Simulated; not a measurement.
## The interstitial Mg_i (void) in ZnS (F-43m) at charge +2

Wanted: the geometry of Mg_i (void) at charge +2 in ZnS (F-43m), and the states that it brings. We take a cell of 54 host atoms with 1 Mg put in.

Main program and level: unnamed code; plane-wave PAW DFT, r2SCAN; relaxation and single points of a defect supercell at fixed charge in a uniform background.

## (1) The structure

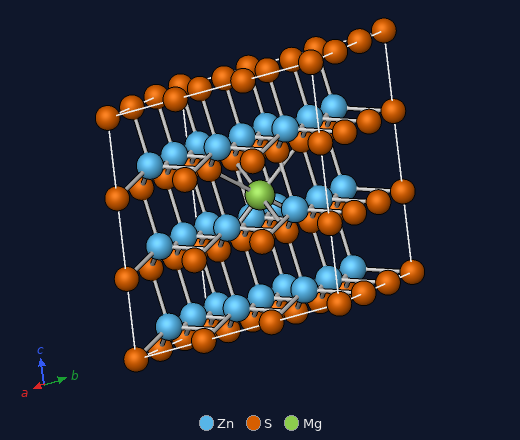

The starting structure, seen slightly off an axis (zinc blue, sulfur orange, magnesium green). Bonds to atoms that aren't drawn are left out. Some periodic images of atoms are drawn too.

The cell holds 55 atoms: 27 Zn, 27 S and 1 Mg. Its edges and angles: a = 11.435 Å, b = 11.435 Å, c = 11.435 Å, α = 60.0°, β = 60.0°, γ = 60.0°. It derives from ZnS (space group F-43m). Nearest the centre at fractional (0.083, 0.750, 0.750): Mg55 at 0.00 Å, Zn17 at 2.33 Å, Zn13 at 2.33 Å, Zn5 at 2.33 Å, Zn35 at 2.33 Å, S52 at 2.70 Å, S48 at 2.70 Å, S54 at 2.70 Å. The cell carries charge +2.

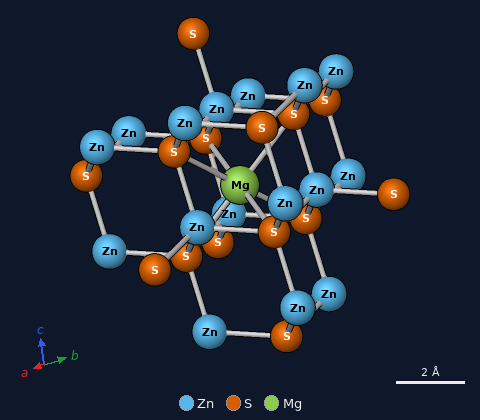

The atoms within 5 Å of the centre.

The host's dielectric constants go in as inputs: 6.09 for the electrons alone, 9.21 with the ions, computed on the host (DFPT, PBEsol, on the r2SCAN cell), and a cell off the functional's own equilibrium shifts the ionic part.

The cell's shortest repeat is 11.4 Å.

## (2) Relaxation, r2SCAN

Each atom starts 0.05 Å or so off its site in a random direction: a symmetric start keeps its symmetry, and would miss off-centre moves and Jahn–Teller distortions. Forces are taken at one point at (¼, ¼, ¼). The cell holds 2 electrons fewer than the neutral one, with a uniform background that keeps it neutral on the whole.

qp2.relax/input.yaml reads:

```yaml
crystal:
  lattice:
    - [0.0, 8.08548368, 8.08548368]
    - [8.08548368, 0.0, 8.08548368]
    - [8.08548368, 8.08548368, 0.0]
  atoms:
    - { symbol: Zn, position: [0.0, 0.0, 0.0] }
    - { symbol: S, position: [0.25, 0.25, 0.25] }
    - { symbol: Zn, position: [0.0, 0.0, 0.33333333] }
    - { symbol: S, position: [0.25, 0.25, 0.58333333] }
    - { symbol: Zn, position: [0.0, 0.0, 0.66666667] }
    - { symbol: S, position: [0.25, 0.25, 0.91666667] }
    - { symbol: Zn, position: [0.0, 0.33333333, 0.0] }
    - { symbol: S, position: [0.25, 0.58333333, 0.25] }
    - { symbol: Zn, position: [0.0, 0.33333333, 0.33333333] }
    - { symbol: S, position: [0.25, 0.58333333, 0.58333333] }
    - { symbol: Zn, position: [0.0, 0.33333333, 0.66666667] }
    - { symbol: S, position: [0.25, 0.58333333, 0.91666667] }
    - { symbol: Zn, position: [0.0, 0.66666667, 0.0] }
    - { symbol: S, position: [0.25, 0.91666667, 0.25] }
    - { symbol: Zn, position: [0.0, 0.66666667, 0.33333333] }
    - { symbol: S, position: [0.25, 0.91666667, 0.58333333] }
    - { symbol: Zn, position: [0.0, 0.66666667, 0.66666667] }
    - { symbol: S, position: [0.25, 0.91666667, 0.91666667] }
    - { symbol: Zn, position: [0.33333333, 0.0, 0.0] }
    - { symbol: S, position: [0.58333333, 0.25, 0.25] }
    - { symbol: Zn, position: [0.33333333, 0.0, 0.33333333] }
    - { symbol: S, position: [0.58333333, 0.25, 0.58333333] }
    - { symbol: Zn, position: [0.33333333, 0.0, 0.66666667] }
    - { symbol: S, position: [0.58333333, 0.25, 0.91666667] }
    - { symbol: Zn, position: [0.33333333, 0.33333333, 0.0] }
    - { symbol: S, position: [0.58333333, 0.58333333, 0.25] }
    - { symbol: Zn, position: [0.33333333, 0.33333333, 0.33333333] }
    - { symbol: S, position: [0.58333333, 0.58333333, 0.58333333] }
    - { symbol: Zn, position: [0.33333333, 0.33333333, 0.66666667] }
    - { symbol: S, position: [0.58333333, 0.58333333, 0.91666667] }
    - { symbol: Zn, position: [0.33333333, 0.66666667, 0.0] }
    - { symbol: S, position: [0.58333333, 0.91666667, 0.25] }
    - { symbol: Zn, position: [0.33333333, 0.66666667, 0.33333333] }
    - { symbol: S, position: [0.58333333, 0.91666667, 0.58333333] }
    - { symbol: Zn, position: [0.33333333, 0.66666667, 0.66666667] }
    - { symbol: S, position: [0.58333333, 0.91666667, 0.91666667] }
    - { symbol: Zn, position: [0.66666667, 0.0, 0.0] }
    - { symbol: S, position: [0.91666667, 0.25, 0.25] }
    - { symbol: Zn, position: [0.66666667, 0.0, 0.33333333] }
    - { symbol: S, position: [0.91666667, 0.25, 0.58333333] }
    - { symbol: Zn, position: [0.66666667, 0.0, 0.66666667] }
    - { symbol: S, position: [0.91666667, 0.25, 0.91666667] }
    - { symbol: Zn, position: [0.66666667, 0.33333333, 0.0] }
    - { symbol: S, position: [0.91666667, 0.58333333, 0.25] }
    - { symbol: Zn, position: [0.66666667, 0.33333333, 0.33333333] }
    - { symbol: S, position: [0.91666667, 0.58333333, 0.58333333] }
    - { symbol: Zn, position: [0.66666667, 0.33333333, 0.66666667] }
    - { symbol: S, position: [0.91666667, 0.58333333, 0.91666667] }
    - { symbol: Zn, position: [0.66666667, 0.66666667, 0.0] }
    - { symbol: S, position: [0.91666667, 0.91666667, 0.25] }
    - { symbol: Zn, position: [0.66666667, 0.66666667, 0.33333333] }
    - { symbol: S, position: [0.91666667, 0.91666667, 0.58333333] }
    - { symbol: Zn, position: [0.66666667, 0.66666667, 0.66666667] }
    - { symbol: S, position: [0.91666667, 0.91666667, 0.91666667] }
    - { symbol: Mg, position: [0.083333, 0.75, 0.75] }
  host:
    repeats: [3, 3, 3]
    atoms:
      - { symbol: Zn, position: [0.0, 0.0, 0.0] }
      - { symbol: S, position: [0.75, 0.75, 0.75] }
total_charge: 2
basis:
  ecutwfc: 500
  xc_grid: 2
hamiltonian:
  xc: r2scan
  pseudopotentials: { kind: paw, paw: { folder: soft_1 } }
kpoints:
  mp_grid: { grid: [1, 1, 1], shift: [0.25, 0.25, 0.25] }
scf:
  occupations: { method: fixed }
  max_iter: 60
output:
  forces: true
  charged_corrections:
    epsilon: 6.09
    static_epsilon: 9.21
    defect_position: [0.083333, 0.75, 0.75]
relax:
  f_tol: 0.02
  max_steps: 80
  random_displacement: { amplitude: 0.05, seed: 8753 }
checkpoint:
  write: "../qp2.relax.run"
  compress: false
  write_wavefunctions: true
  write_every: 100000
```

Started as:

```console
> dft run input.yaml --threads 4 --pin off --max-ram 15073MiB --backend cpu --events-out ev --progress --plain --runs-dir out
```

Numbers of over 12 decimals in the logs are rounded to 6 here.

The log of the run:

```text
[... repeated set-up lines and file paths are left out, and long positions are rounded to six places ...]
Engine: dft, aarch64-unknown-linux-gnu
Pseudopotentials: kind: paw
Pseudopotential: Zn, paw, valence charge 12, recommended cutoff 500 eV (meta_gga), soft_1/Zn.paw
Pseudopotential: S, paw, valence charge 6, recommended cutoff 500 eV (meta_gga), soft_1/S.paw
Pseudopotential: Mg, paw, valence charge 10, recommended cutoff 500 eV (meta_gga), soft_1/Mg.paw
Functional definition: r2SCAN
  parameter k0 = 0.174
  parameter k1 = 0.065
  parameter a1 = 4.9479
  exchange = r2scan_x(k0 = k0, k1 = k1, a1 = a1)
  correlation = r2scan_c
Crystal: 55 atoms, lattice volume = 1057.178 Å³
Basis set: ecut = 500 eV, 26813 PW (Γ), exchange–correlation on 180×180×180 points (8 copies of the dense FFT grid, shifted against one another)
Bands: 302, of which v1, the nominal top of the filled ones, is band 247 counted from 1 (246 counted from 0)
Symmetry: 1 space group operations
k-points: 1
Non-local potential: Zn, projectors of the file, l = 0: 2, l = 1: 2, l = 2: 3, l = 3: 1
Non-local potential: S, projectors of the file, l = 0: 2, l = 1: 2, l = 2: 1
Non-local potential: Mg, projectors of the file, l = 0: 3, l = 1: 2, l = 2: 1
PAW form: soft (Blöchl's): semilocal exchange-correlation on the pseudo side does not see the compensation charge
PAW frozen core: Zn, regenerated for the run's functional (the file was generated under x = pbe(κ = 0.804, μ = 0.219515), c = pbe(β = 0.066725))
PAW frozen core: S, regenerated for the run's functional (the file was generated under x = pbe(κ = 0.804, μ = 0.219515), c = pbe(β = 0.066725))
PAW frozen core: Mg, regenerated for the run's functional (the file was generated under x = pbe(κ = 0.804, μ = 0.219515), c = pbe(β = 0.066725))
PAW one-centre angular grid: Zn, 590 points (default); XC on 160 Gauss nodes
PAW one-centre angular grid: S, 302 points (default); XC on 160 Gauss nodes
PAW one-centre angular grid: Mg, 302 points (default); XC on 224 Gauss nodes
Initial density: superposition of atomic densities (chi_scale 0.1, normalization cell, long waves kept (reshape's long-wave potential 0.18 eV rms))
Initial wavefunctions: pseudopotential atomic-orbital guess
Functional: x = r2scan, c = r2scan; τ floored in thin density (d = 2e-4 eV/Å³)
SCF iter   1: F=—  HF=-116243.217493 eV  |F-HF|=—  |Δ(HF+E_count)|=         —  Δρ=6.85e-2  dr2=2.77e1  dr2_τ=3.98e-1  ethr=3.10e-3  ⟨swp⟩=5.0  Hψ=1126  notcnv=0  defer=53
preconditioner: auto → Resta (q_TF=auto, 2.403 Å⁻¹)  ε∞=5.3  [insulator: Δε(μ)=2.393 eV  Ē_g=12.180 eV  n_scr=258 (ndim 8)  ℏωp=25.2 eV  f_vac=0.000  ε∞_Penn≈5.3]
SCF iter   2: F=—  HF=-116238.171304 eV  |F-HF|=—  |Δ(HF+E_count)|=    5.05e0  Δρ=1.92e-2  dr2=3.65e0  dr2_τ=6.83e-2  ethr=3.10e-3  ⟨swp⟩=3.0  Hψ=555  notcnv=0  defer=51
SCF iter   3: F=—  HF=-116238.050766 eV  |F-HF|=—  |Δ(HF+E_count)|=   1.21e-1  Δρ=1.43e-2  dr2=1.67e0  dr2_τ=1.45e-2  ethr=7.38e-4  ⟨swp⟩=3.0  Hψ=552  notcnv=0  defer=52
SCF iter   4: F=—  HF=-116238.078672 eV  |F-HF|=—  |Δ(HF+E_count)|=   2.79e-2  Δρ=5.17e-3  dr2=1.78e-1  dr2_τ=1.86e-3  ethr=3.39e-4  ⟨swp⟩=3.0  Hψ=472  notcnv=0  defer=53
SCF iter   5: F=—  HF=-116238.119295 eV  |F-HF|=—  |Δ(HF+E_count)|=   4.06e-2  Δρ=1.73e-3  dr2=1.82e-2  dr2_τ=4.34e-4  ethr=3.60e-5  ⟨swp⟩=3.0  Hψ=549  notcnv=0  defer=53
SCF iter   6: F=—  HF=-116238.116992 eV  |F-HF|=—  |Δ(HF+E_count)|=   2.30e-3  Δρ=8.53e-4  dr2=4.29e-3  dr2_τ=4.72e-5  ethr=3.68e-6  ⟨swp⟩=2.0  Hψ=501  notcnv=0  defer=53
SCF iter   7: F=—  HF=-116238.117443 eV  |F-HF|=—  |Δ(HF+E_count)|=   4.51e-4  Δρ=3.45e-4  dr2=9.23e-4  dr2_τ=1.17e-5  ethr=8.69e-7  ⟨swp⟩=2.0  Hψ=470  notcnv=0  defer=53
SCF iter   8: F=—  HF=-116238.117792 eV  |F-HF|=—  |Δ(HF+E_count)|=   3.49e-4  Δρ=1.43e-4  dr2=9.09e-5  dr2_τ=1.47e-6  ethr=1.87e-7  ⟨swp⟩=2.0  Hψ=466  notcnv=0  defer=53
SCF iter   9: F=—  HF=-116238.117826 eV  |F-HF|=—  |Δ(HF+E_count)|=   3.42e-5  Δρ=7.29e-5  dr2=2.64e-5  dr2_τ=2.56e-7  ethr=1.84e-8  ⟨swp⟩=2.0  Hψ=468  notcnv=0  defer=53
SCF iter  10: F=-116238.117818 eV  HF=-116238.117818 eV  |F-HF|=4.24e-7  |Δ(HF+E_count)|=   8.32e-6  Δρ=2.07e-5  dr2=2.42e-6  dr2_τ=4.54e-8  ethr=2.02e-9  ⟨swp⟩=6.0  Hψ=1204  notcnv=0
SCF 1 converged in 10 iterations: F = -116238.117818 eV  dr2 = 2.42e-6
  greatest PAW one-centre occupation: 1.000 electrons in one spin orbital (limit 2), on the Mg atom at site 54 (counted from 0), in its partial waves of l = 0
relax step   1: F+E_penalty+E_count = -116238.11781773 eV  Δ(F+E_penalty+E_count) = +0.000e0 eV  max|allowed force component| = 2.667e0 eV/Å  Δτ_max = 0.0000 Å  (10 SCF iters, dr2 threshold 1.00e-5 eV, accepted)
[... the SCF cycles and remarks between the steps are left out from here to the last step ...]
relax step   2: F+E_penalty+E_count = -116240.04639871 eV  Δ(F+E_penalty+E_count) = -1.929e0 eV  max|allowed force component| = 1.363e0 eV/Å  Δτ_max = 0.1341 Å  (6 SCF iters, dr2 threshold 1.00e-4 eV, accepted)
relax step   3: F+E_penalty+E_count = -116240.73517290 eV  Δ(F+E_penalty+E_count) = -6.888e-1 eV  max|allowed force component| = 1.121e-1 eV/Å  Δτ_max = 0.1678 Å  (6 SCF iters, dr2 threshold 1.00e-4 eV, accepted)
relax step   4: F+E_penalty+E_count = -116240.72460197 eV  Δ(F+E_penalty+E_count) = +1.057e-2 eV  max|allowed force component| = 1.997e-1 eV/Å  Δτ_max = 0.0411 Å  (7 SCF iters, dr2 threshold 7.86e-7 eV, rejected (line search))
relax step   5: F+E_penalty+E_count = -116240.73765780 eV  Δ(F+E_penalty+E_count) = -2.485e-3 eV  max|allowed force component| = 3.905e-2 eV/Å  Δτ_max = 0.0206 Å  (8 SCF iters, accepted)
SCF iter   1: F=—  HF=-116240.735939 eV  |F-HF|=—  |Δ(HF+E_count)|=         —  Δρ=5.39e-4  dr2=1.71e-3  dr2_τ=5.33e-3  ethr=3.64e-6  ⟨swp⟩=6.0  Hψ=845  notcnv=0  defer=53
SCF iter   2: F=—  HF=-116240.739979 eV  |F-HF|=—  |Δ(HF+E_count)|=   4.04e-3  Δρ=2.77e-4  dr2=3.55e-4  dr2_τ=1.01e-5  ethr=3.47e-7  ⟨swp⟩=2.0  Hψ=575  notcnv=0  defer=53
SCF iter   3: F=—  HF=-116240.740003 eV  |F-HF|=—  |Δ(HF+E_count)|=   2.41e-5  Δρ=7.38e-5  dr2=3.25e-5  dr2_τ=1.28e-6  ethr=7.18e-8  ⟨swp⟩=2.0  Hψ=462  notcnv=0  defer=53
SCF iter   4: F=—  HF=-116240.740682 eV  |F-HF|=—  |Δ(HF+E_count)|=   6.79e-4  Δρ=3.47e-5  dr2=7.11e-6  dr2_τ=9.21e-8  ethr=6.57e-9  ⟨swp⟩=2.0  Hψ=503  notcnv=0  defer=46
SCF iter   5: F=—  HF=-116240.740679 eV  |F-HF|=—  |Δ(HF+E_count)|=   2.60e-6  Δρ=1.08e-5  dr2=1.06e-6  dr2_τ=1.73e-8  ethr=1.44e-9  ⟨swp⟩=2.0  Hψ=472  notcnv=0  defer=46
SCF iter   6: F=-116240.740679 eV  HF=-116240.740679 eV  |F-HF|=5.14e-9  |Δ(HF+E_count)|=   5.80e-7  Δρ=1.81e-6  dr2=3.77e-8  dr2_τ=1.93e-9  ethr=2.02e-11  ⟨swp⟩=4.0  Hψ=1452  notcnv=0
SCF 6 converged in 6 iterations: F = -116240.740679 eV  dr2 = 3.77e-8
relax step   6: F+E_penalty+E_count = -116240.74067950 eV  Δ(F+E_penalty+E_count) = -3.022e-3 eV  max|allowed force component| = 8.630e-3 eV/Å  Δτ_max = 0.0098 Å  (6 SCF iters, accepted)
NSCF: frozen V_eff on 1 k-points
the band table was solved once a step of the walk had ended and its energy, with any forces and stress, was formed, with the checks that follow a solve (1326 applications of the Hamiltonian). They found nothing against the state; [...]
iter 1 solved again at ethr=7.68e-12 eV; its pass at ethr=3.10e-3 eV (dr2=3.79e-8 eV) is discarded
SCF iter   1: F=—  HF=-116240.740679 eV  |F-HF|=—  |Δ(HF+E_count)|=         —  Δρ=1.81e-6  dr2=3.77e-8  dr2_τ=1.93e-9  ethr=7.68e-12  ⟨swp⟩=1.0  Hψ=841  notcnv=0
SCF iter   2: F=-116240.740680 eV  HF=-116240.740679 eV  |F-HF|=6.07e-9  |Δ(HF+E_count)|=   6.49e-9  Δρ=1.01e-6  dr2=1.45e-8  dr2_τ=1.71e-10  ethr=7.62e-12  ⟨swp⟩=4.0  Hψ=784  notcnv=0
SCF 7 converged in 2 iterations: F = -116240.740680 eV  dr2 = 1.45e-8
NSCF: frozen V_eff on 1 k-points
the band table was solved once a step of the walk had ended and its energy, with any forces and stress, was formed, with the checks that follow a solve (911 applications of the Hamiltonian). They found nothing against the state; [...]
SCF converged after 2 iterations
Free energy (F): -116240.740680 eV
Harris-Foulkes:  -116240.740679 eV  (|F-HF|=6.07e-9)
Internal energy: -116240.740680 eV  (E = F + TS)
E sigma→0 (E₀):  -116240.740680 eV
Fermi energy:    5.740949 eV
--- Per-component energies (eV) ---
  E_band       = -326.465320
  E_kinetic    = 6862.370765
  E_local      = -62831.709686  (includes V_loc(G=0)·N_el)
  E_nonlocal   = 23427.000588
  E_hartree    = 23973.706988
  E_xc         = -4168.544228
  E_vxc        = -3809.767494  (∫ρ·V_xc dr)
  E_paw        = -68701.761641  (= ΣΔE_a)
  E_vpaw       = -12106.583219  (= ΣTr[D̂ρ^β])
  E_aug_tail   = 0.001888  (compensation charges beyond the density's cutoff)
  E_vtau       = 184.807174  (kinetic-family band-sum trace: ∫τ·v_τ [+ j·A + Jᵃ·Aᵃ] dr)
  E_ewald      = -34793.884788
  E_core_change = -7.920565  (= ΣΔE_core)
  E_smearing   = -0.000000  (= −TS)
  E_closure    = 0.000000  (closes the sum)
  E_deformation_potential = 24.290488  (in the stress; not in F)
  Σ components = -116240.740680   (vs F -116240.740680, Δ=0.00e0)
--- Forces (eV/Å), atoms counted from 1 ---
  atom   1  Zn     0.00128585     0.00162316     0.00241053
  atom   2  S     -0.00393543    -0.00074853    -0.00308559
  [... 2 atoms left out ...]
  atom   5  Zn     0.00017867    -0.00392437     0.00042223
  [... 4 atoms left out ...]
  atom  10  S     -0.00207962    -0.00449768    -0.00017139
  [... 2 atoms left out ...]
  atom  13  Zn     0.00575727    -0.00039175    -0.00299189
  [... 2 atoms left out ...]
  atom  16  S     -0.00050782    -0.00035530    -0.00559702
  atom  17  Zn     0.00179724     0.00039318     0.00261729
  [... 17 atoms left out ...]
  atom  35  Zn    -0.00075755     0.00579719     0.00201858
  [... 12 atoms left out ...]
  atom  48  S     -0.00135683    -0.00161070    -0.00094789
  [... 3 atoms left out ...]
  atom  52  S     -0.00342885     0.00020416    -0.00052470
  [... 1 atom left out ...]
  atom  54  S     -0.00216279     0.00059808    -0.00269128
  atom  55  Mg     0.00748291     0.00504210     0.00862822
  max |Σ_I F_I| component: 2.01e-3 eV/Å
--- Charged-cell corrections in eV (Makov–Payne, q = +2.000 e, ε = 9.210) ---
  F (periodic)     = -116240.740680  (uncorrected; the corrections below are reported, never added to it)
  E_corr1          = +0.886569  (monopole, q²α_M/2εL)
  F Makov-Payne    = -116239.854111  (F + E_corr1; no measured alignment; for a localised charge, not one spread in a band: unchecked)
  no potential alignment in this run, which stands beside a crystal: run the host's input off dft write-host-input, and read the two finished runs by dft place-levels (neither reads a slab, a wire or a sheet, whose cell leaves a vacuum)
--- Band table (eV) ---
  k-point 0: bands = ["-72.8663", "-37.9758", "-37.9705", "-37.9703", [... 294 left out ...] "13.0319", "13.0483", "13.0491", "13.1274"]
--- Relaxed structure (6 steps of the walk, 5 accepted, 0 SCFs on fresh bases) ---
  F+E_penalty+E_count = -116240.74067950 eV   max|allowed force component| = 8.630e-3 eV/Å
  atoms:
    - { symbol: Zn, position: [0.002381, -3.139678160635488e-5, -6.539878130624164e-5] }
    - { symbol: S, position: [0.251302, 0.249835, 0.249575] }
    [... 2 atoms left out ...]
    - { symbol: Zn, position: [-0.009681, 0.028525, 0.656206] }
    [... 4 atoms left out ...]
    - { symbol: S, position: [0.246832, 0.586726, 0.586582] }
    [... 2 atoms left out ...]
    - { symbol: Zn, position: [-0.009496, 0.656052, 0.028427] }
    [... 2 atoms left out ...]
    - { symbol: S, position: [0.246981, 0.912960, 0.586601] }
    - { symbol: Zn, position: [-0.009770, 0.656196, 0.656179] }
    [... 17 atoms left out ...]
    - { symbol: Zn, position: [0.362584, 0.656318, 0.655904] }
    [... 12 atoms left out ...]
    - { symbol: S, position: [0.920763, 0.586688, 0.912725] }
    [... 3 atoms left out ...]
    - { symbol: S, position: [0.920795, 0.912798, 0.586612] }
    [... 1 atom left out ...]
    - { symbol: S, position: [0.920860, 0.912868, 0.912788] }
    - { symbol: Mg, position: [0.083555, 0.749485, 0.749468] }
```

Elapsed: 3.3 min, on 4 threads of Arm Neoverse V1, shared host; peak memory 2.8 GiB; 13 min of CPU time.

The steps of the relaxation:

| step | energy less that of the first step (eV) | largest force component (eV/Å) |
| --- | --- | --- |
| 1 | 0.0000 | 2.6674 |
| 2 | -1.9286 | 1.3635 |
| 3 | -2.6174 | 0.1121 |
| 4 | -2.6068 | 0.1997 |
| 5 | -2.6198 | 0.0391 |
| 6 | -2.6229 | 0.0086 |

Relaxation step 4 was tried and not accepted.

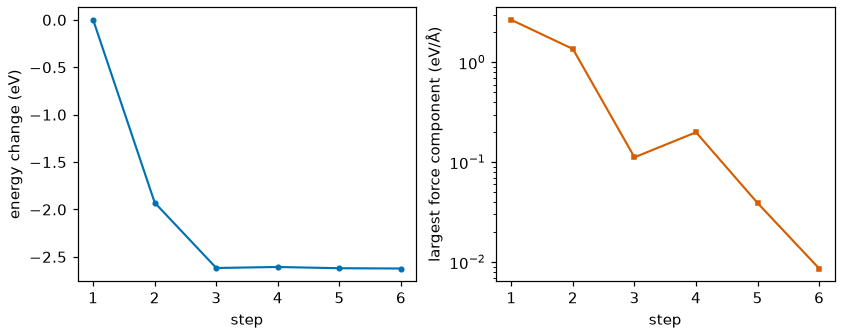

Energy and largest force along the relaxation.

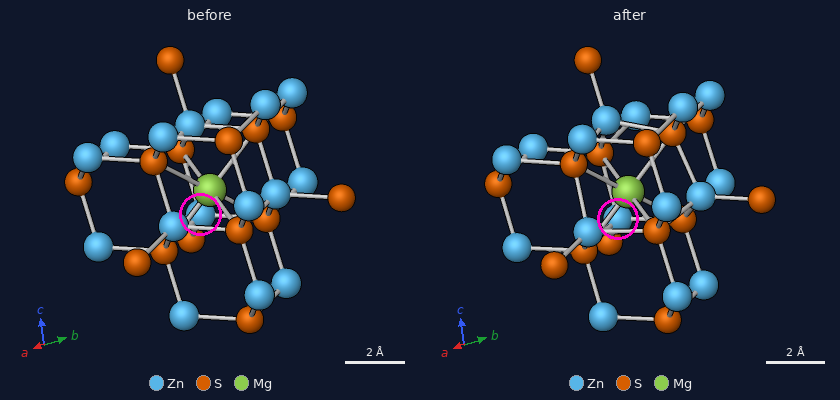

Before and after: the atoms that start within 5 Å of the centre. Zn17, which moves most, is ringed if it is among them.

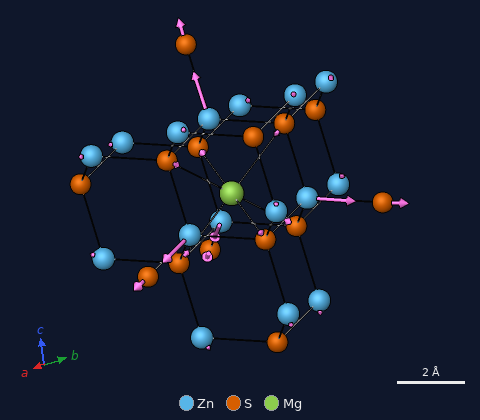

Displacements in the relaxation from the typed sites near the centre, exaggerated, the mean shift taken out; the longest in the cell stands for 0.28 Å.

The atoms that moved most (Å, from the sites as typed, ahead of the random displacement, the mean shift of all atoms taken out):

| atom | dx | dy | dz | length |
| --- | --- | --- | --- | --- |
| Zn17 | -0.163 | -0.163 | -0.164 | 0.282 |
| Zn13 | 0.151 | 0.154 | -0.162 | 0.270 |
| Zn35 | -0.164 | 0.151 | 0.153 | 0.270 |
| Zn5 | 0.153 | -0.162 | 0.153 | 0.270 |
| S46 | -0.080 | -0.079 | -0.080 | 0.138 |
| S44 | 0.077 | 0.076 | -0.069 | 0.129 |
| S28 | -0.070 | 0.077 | 0.076 | 0.128 |
| S40 | 0.076 | -0.070 | 0.076 | 0.128 |

The largest force component ends at 0.0086 eV/Å, within the tolerance of 0.02 eV/Å. The energy fell by 2.62 eV, counted from the randomly displaced start.

Neighbours of Mg55 at the end:

| atom | distance (Å) |
| --- | --- |
| Zn13 | 2.604 |
| Zn35 | 2.605 |
| Zn5 | 2.605 |
| Zn17 | 2.613 |
| S48 | 2.633 |
| S52 | 2.633 |
| S10 | 2.633 |
| S12 | 2.642 |
| S54 | 2.642 |
| S16 | 2.643 |

(Part 1 of 2 ends here.)

[Logs are printed without paths, hosts, clocks, repeated set-up lines and the standing remarks that a program may print on its own settings, such as how far it seeks lower states.]

[Hosts, paths, dates, database ids (printed as entryN), source tags and the programs' standing remarks are cut or masked in the printed files.]

[A defect's name tells the site on which it was built; relaxed atoms can leave that site.]

[For some hosts the program warned that the k-mesh of the response run may be too coarse for force constants and the static dielectric constant; such warnings are not shown here.]
